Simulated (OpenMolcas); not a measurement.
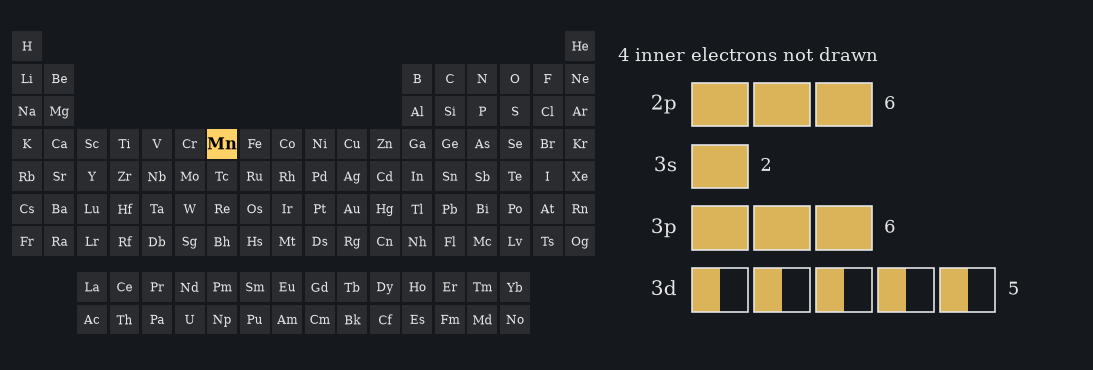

*Left, the place of manganese in the periodic table; right, the outer shells of the leading configuration of the lowest level: a box for each of the 2l + 1 orbitals, shaded by the share of the shell that is filled, with the electron count at the right.*

Multiconfigurational calculation for Mn²⁺

System: Mn²⁺, among 6 point charges of −2 e at 2.16 Å, octahedron (Oh), whose field is part of the energies.
Method: state-averaged SS-CASPT2, IPEA shift 0.25, imaginary shift 0.1 hartree, closed shells 3s 3p correlated, active space 5 electrons in the shell 3d, basis ANO-RCC-VDZP, DKH2 scalar Hamiltonian, spin-orbit coupling by RASSI with atomic mean-field integrals (OpenMolcas).

Key numbers:

```tsv
quantity	value
outcome	converged; degenerate states are split by up to 496 cm⁻¹
energy of the lowest spin-free term	−1162.79355 hartree
energy of the lowest spin-orbit level	−1162.79363 hartree
CASPT2 correlation energy	−0.3078 hartree
largest spread among components of a term	496.1 cm⁻¹
lowest reference weight	0.932
hardware	1 thread of Arm Neoverse V2, 24 GiB of memory available, shared host
wall time	5.4 s
```

Remarks:

The components of ⁴T1, which symmetry makes degenerate, are split by 496 cm⁻¹ in CASPT2, and those of 9 more by over 50 cm⁻¹. This is an artefact; the levels of such states rest on averages and are uncertain by about as much. Limits: point charges lack covalency, field too small at true ligand charges; small active space favours high spin, ground spin may be wrong.

Input file:
```
&GATEWAY
Coord
1

Mn 0.0 0.0 0.0
Basis=ANO-RCC-VDZP
Group=XYZ
NoMove
AngMom=0.0 0.0 0.0
AMFI
XField
3 Angstrom 0
2.160000 0.000000 0.000000 -2.000000
0.000000 2.160000 0.000000 -2.000000
0.000000 0.000000 2.160000 -2.000000
&SEWARD
&RASSCF
FileOrb=start.orb
Symmetry=1
Spin=6
nActEl=5 0 0
Inactive=3 6
Ras2=5 0
CIRoot=1 1 1
SDav=1
CIMx=300
Iter=120 100
PrWF=0.3
OrbListing=Nothing
MaxOrb=0
>>> COPY $Project.JobIph JOB001
&RASSCF
FileOrb=start.orb
Symmetry=1
Spin=4
nActEl=5 0 0
Inactive=3 6
Ras2=5 0
CIRoot=24 24 1
SDav=24
CIMx=300
Iter=120 100
PrWF=0.3
OrbListing=Nothing
MaxOrb=0
>>> COPY $Project.JobIph JOB002
&RASSCF
FileOrb=start.orb
Symmetry=1
Spin=2
nActEl=5 0 0
Inactive=3 6
Ras2=5 0
CIRoot=75 75 1
SDav=75
CIMx=300
Iter=120 100
PrWF=0.3
OrbListing=Nothing
MaxOrb=0
>>> COPY $Project.JobIph JOB003
&RASSI
NrOfJobIphs=3 1 24 75
1
1 2 3 4 5 6 7 8 9 10 11 12 13 14 15 16 17 18 19 20 21 22 23 24
1 2 3 4 5 6 7 8 9 10 11 12 13 14 15 16 17 18 19 20 21 22 23 24 25 26 27
28 29 30 31 32 33 34 35 36 37 38 39 40 41 42 43 44 45 46 47 48 49 50 51
52 53 54 55 56 57 58 59 60 61 62 63 64 65 66 67 68 69 70 71 72 73 74 75
IphNames
JOB001
JOB002
JOB003
EJob
SpinOrbit
DIPRint=1.0
SOCoupling=1000.0
Subsets=2
Property=9
'ANGMOM' 1 'ANGMOM' 2 'ANGMOM' 3 'MLTPL  1' 1 'MLTPL  1' 2 'MLTPL  1' 3
'AMFI' 1 'AMFI' 2 'AMFI' 3
SOProperty=3
'ANGMOM' 1 'ANGMOM' 2 'ANGMOM' 3
>>> COPY JOB001 $Project.JobIph
&CASPT2
Multistate=1 1
Frozen=2 3
IPEA=0.25
Imaginary=0.1
MaxIter=60
WThr=0.0 0.3 0.05
PrWF=0.5
NoMix
>>> COPY JOB002 $Project.JobIph
&CASPT2
Multistate=24 1 2 3 4 5 6 7 8 9 10 11 12 13 14 15 16 17 18 19 20 21 22
23 24
NoMult
Frozen=2 3
IPEA=0.25
Imaginary=0.1
MaxIter=60
WThr=0.0 0.3 0.05
PrWF=0.5
NoMix
>>> COPY JOB003 $Project.JobIph
&CASPT2
Multistate=75 1 2 3 4 5 6 7 8 9 10 11 12 13 14 15 16 17 18 19 20 21 22
23 24 25 26 27 28 29 30 31 32 33 34 35 36 37 38 39 40 41 42 43 44 45 46
47 48 49 50 51 52 53 54 55 56 57 58 59 60 61 62 63 64 65 66 67 68 69 70
71 72 73 74 75
NoMult
Frozen=2 3
IPEA=0.25
Imaginary=0.1
MaxIter=60
WThr=0.0 0.3 0.05
PrWF=0.5
NoMix
```

The file start.orb holds starting orbitals from an earlier step. A driver script formed the levels outside the program, from RASSI's spin-orbit matrix and the CASPT2 energies (for multi-state variants, the effective Hamiltonian), averaged over the components of each term or state. The log and the time are those of the CASPT2 step.

Launched with:
```bash
OMP_NUM_THREADS=1 MOLCAS_MEM=1689 MOLCAS_PROJECT=a pymolcas a.inp > a.log  # once for each step of the input, in one work folder
```

The program's output (extracts):
```
--- CASPT2 ---
Orbital specifications:
      -----------------------

      Symmetry species                           1   2
                                                ag  au
      Frozen orbitals                            2   3
      Inactive orbitals                          1   3
      Active orbitals                            5   0
      Secondary orbitals                         7  13
      Deleted orbitals                           0   0
      Number of basis functions                 15  19
Type of calculation                        SS-CASPT2
      Fock operator                              state-specific
      IPEA shift                                 0.25
      Real shift                                 0.00
      Imaginary shift                            0.10
      The input orbitals will be transformed to quasi-canonical
Reference energy:       -1162.4856994980
      E2 (Non-variational):      -0.3077162642
      Shift correction:          -0.0001332774
      E2 (Variational):          -0.3078495416
      Total energy:           -1162.7935490396
      Residual norm:              0.0000002040
      Reference weight:           0.94705
      Contributions to the CASPT2 correlation energy
      Active & Virtual Only:         -0.0677663266
      One Inactive Excited:          -0.1515385911
      Two Inactive Excited:          -0.0884113465
::    CASPT2 Root  1     Total energy:  -1162.79354904
--- CASPT2 ---
Orbital specifications:
      -----------------------

      Symmetry species                           1   2
                                                ag  au
      Frozen orbitals                            2   3
      Inactive orbitals                          1   3
      Active orbitals                            5   0
      Secondary orbitals                         7  13
      Deleted orbitals                           0   0
      Number of basis functions                 15  19
Type of calculation                        SS-CASPT2
      Fock operator                              state-specific
      IPEA shift                                 0.25
      Real shift                                 0.00
      Imaginary shift                            0.10
      The input orbitals will be transformed to quasi-canonical
Reference energy:       -1162.3514861094
      E2 (Non-variational):      -0.3236374388
      Shift correction:          -0.0001575272
      E2 (Variational):          -0.3237949660
      Total energy:           -1162.6752810753
      Residual norm:              0.0000001751
      Reference weight:           0.94288
      Contributions to the CASPT2 correlation energy
      Active & Virtual Only:         -0.0764755924
      One Inactive Excited:          -0.1554708364
      Two Inactive Excited:          -0.0916910100
Reference energy:       -1162.3514861094
      E2 (Non-variational):      -0.3236357370
      Shift correction:          -0.0001575201
      E2 (Variational):          -0.3237932571
      Total energy:           -1162.6752793664
      Residual norm:              0.0000001749
      Reference weight:           0.94288
      Contributions to the CASPT2 correlation energy
      Active & Virtual Only:         -0.0764755533
      One Inactive Excited:          -0.1554697844
      Two Inactive Excited:          -0.0916903992
::    CASPT2 Root  1     Total energy:  -1162.67528108
::    CASPT2 Root  2     Total energy:  -1162.67527937
::    CASPT2 Root  3     Total energy:  -1162.67302069
::    CASPT2 Root  4     Total energy:  -1162.66664030
::    CASPT2 Root  5     Total energy:  -1162.66644379
::    CASPT2 Root  6     Total energy:  -1162.66649206
::    CASPT2 Root  7     Total energy:  -1162.66311340
::    CASPT2 Root  8     Total energy:  -1162.66320071
::    CASPT2 Root  9     Total energy:  -1162.66112808
::    CASPT2 Root 10     Total energy:  -1162.64225093
::    CASPT2 Root 11     Total energy:  -1162.64223229
::    CASPT2 Root 12     Total energy:  -1162.64191215
::    CASPT2 Root 13     Total energy:  -1162.63121612
::    CASPT2 Root 14     Total energy:  -1162.63138532
::    CASPT2 Root 15     Total energy:  -1162.63058562
::    CASPT2 Root 16     Total energy:  -1162.63542483
::    CASPT2 Root 17     Total energy:  -1162.63538947
::    CASPT2 Root 18     Total energy:  -1162.58236189
::    CASPT2 Root 19     Total energy:  -1162.58237591
::    CASPT2 Root 20     Total energy:  -1162.58196008
::    CASPT2 Root 21     Total energy:  -1162.57399821
::    CASPT2 Root 22     Total energy:  -1162.56854641
::    CASPT2 Root 23     Total energy:  -1162.56844627
::    CASPT2 Root 24     Total energy:  -1162.56848249
--- CASPT2 ---
Orbital specifications:
      -----------------------

      Symmetry species                           1   2
                                                ag  au
      Frozen orbitals                            2   3
      Inactive orbitals                          1   3
      Active orbitals                            5   0
      Secondary orbitals                         7  13
      Deleted orbitals                           0   0
      Number of basis functions                 15  19
Type of calculation                        SS-CASPT2
      Fock operator                              state-specific
      IPEA shift                                 0.25
      Real shift                                 0.00
      Imaginary shift                            0.10
      The input orbitals will be transformed to quasi-canonical
Reference energy:       -1162.2942475663
      E2 (Non-variational):      -0.3246447501
      Shift correction:          -0.0001594872
      E2 (Variational):          -0.3248042372
      Total energy:           -1162.6190518035
      Residual norm:              0.0000002836
      Reference weight:           0.94301
      Contributions to the CASPT2 correlation energy
      Active & Virtual Only:         -0.0761401333
      One Inactive Excited:          -0.1609112745
      Two Inactive Excited:          -0.0875933423
Reference energy:       -1162.2942475663
      E2 (Non-variational):      -0.3252365422
      Shift correction:          -0.0001617944
      E2 (Variational):          -0.3253983366
      Total energy:           -1162.6196459029
      Residual norm:              0.0000002971
      Reference weight:           0.94265
      Contributions to the CASPT2 correlation energy
      Active & Virtual Only:         -0.0765168341
      One Inactive Excited:          -0.1610533687
      Two Inactive Excited:          -0.0876663393
::    CASPT2 Root  1     Total energy:  -1162.61905180
::    CASPT2 Root  2     Total energy:  -1162.61964590
::    CASPT2 Root  3     Total energy:  -1162.61914016
::    CASPT2 Root  4     Total energy:  -1162.61518744
::    CASPT2 Root  5     Total energy:  -1162.61025145
::    CASPT2 Root  6     Total energy:  -1162.61032169
::    CASPT2 Root  7     Total energy:  -1162.61031078
::    CASPT2 Root  8     Total energy:  -1162.61123651
::    CASPT2 Root  9     Total energy:  -1162.61074860
::    CASPT2 Root 10     Total energy:  -1162.61079784
::    CASPT2 Root 11     Total energy:  -1162.60658485
::    CASPT2 Root 12     Total energy:  -1162.60662402
::    CASPT2 Root 13     Total energy:  -1162.60130876
::    CASPT2 Root 14     Total energy:  -1162.60114837
::    CASPT2 Root 15     Total energy:  -1162.60146479
::    CASPT2 Root 16     Total energy:  -1162.60114167
::    CASPT2 Root 17     Total energy:  -1162.59837022
::    CASPT2 Root 18     Total energy:  -1162.59834528
::    CASPT2 Root 19     Total energy:  -1162.58993060
::    CASPT2 Root 20     Total energy:  -1162.59012644
::    CASPT2 Root 21     Total energy:  -1162.59011895
::    CASPT2 Root 22     Total energy:  -1162.57857951
::    CASPT2 Root 23     Total energy:  -1162.57868590
::    CASPT2 Root 24     Total energy:  -1162.57849526
::    CASPT2 Root 25     Total energy:  -1162.57339480
::    CASPT2 Root 26     Total energy:  -1162.56956400
::    CASPT2 Root 27     Total energy:  -1162.56961634
::    CASPT2 Root 28     Total energy:  -1162.56957908
::    CASPT2 Root 29     Total energy:  -1162.56522591
::    CASPT2 Root 30     Total energy:  -1162.56536712
```

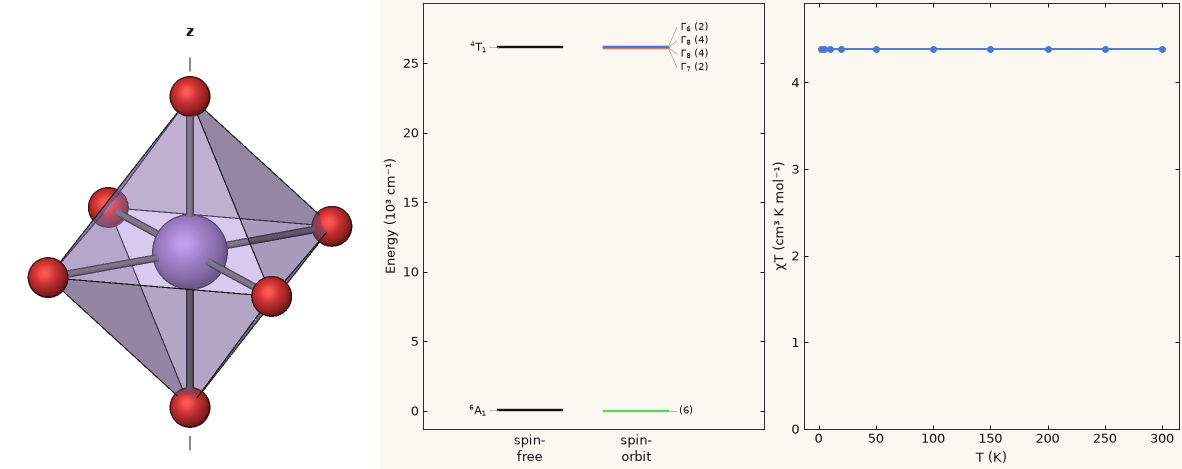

*Mn²⁺ (3d⁵) among 6 point charges of −2 e at 2.16 Å, arranged as: octahedron (Oh), with its levels and susceptibility. Labels give the representation in O, Td, D4 or D3 as the site allows (double group for half-integer spin) where it could be assigned and, in brackets, the degeneracy; spin-free states, where drawn, share the zero of the spin-orbit levels. Powder susceptibility by Van Vleck's formula.*

The ground level is 6-fold degenerate, 100 % from states of spin multiplicity 6. The next level lies at 26,100 cm⁻¹ (Γ₇). The lowest spin-free state is ⁶A₁, from the free-ion S term. χT is 4.39 cm³ K mol⁻¹ at 2 K and 4.39 at 300 K, an effective moment of 5.92 μB.
